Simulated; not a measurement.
# Mode Grüneisen parameters of BeS

BeS in the cubic space group F4̄3m, a = 4.876 Å. Phonons computed with PBE from force constants that density-functional perturbation theory gave on 4 × 4 × 4 wavevectors (a plane-wave cutoff of 420 eV and 8 × 8 × 8 k-points).

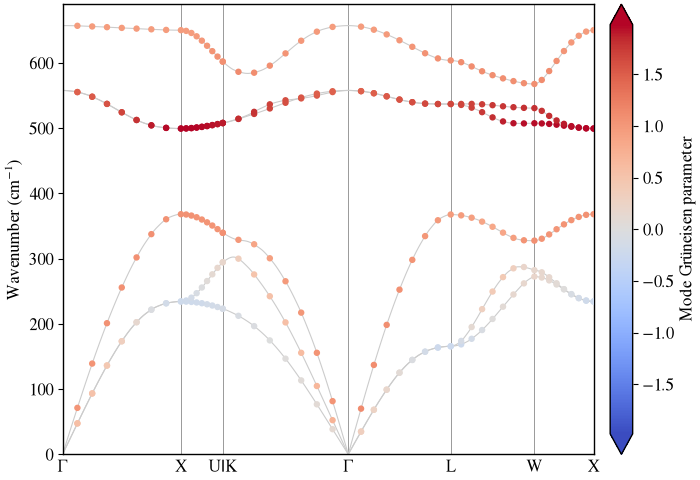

The Grüneisen parameter of a mode, −d ln ω / d ln V, tells how its frequency responds to a change of volume; here it comes from phonons at 98.5 and 101.5 % of the volume. Apart from Γ itself it runs on this path from −0.24 (at L, 166 cm⁻¹) to 1.99 (at X, 499 cm⁻¹). 15 % of the points are negative: these modes stiffen as the crystal expands, and where they dominate, at low temperature, they can make it contract on heating.

Cost of the run (DFPT phonons, PBE, BeS, 2 atoms, k-mesh 8×8×8, cutoff 420 eV, q-mesh 4×4×4): 43 s of wall time on 2 threads of Arm Neoverse V2, shared host.
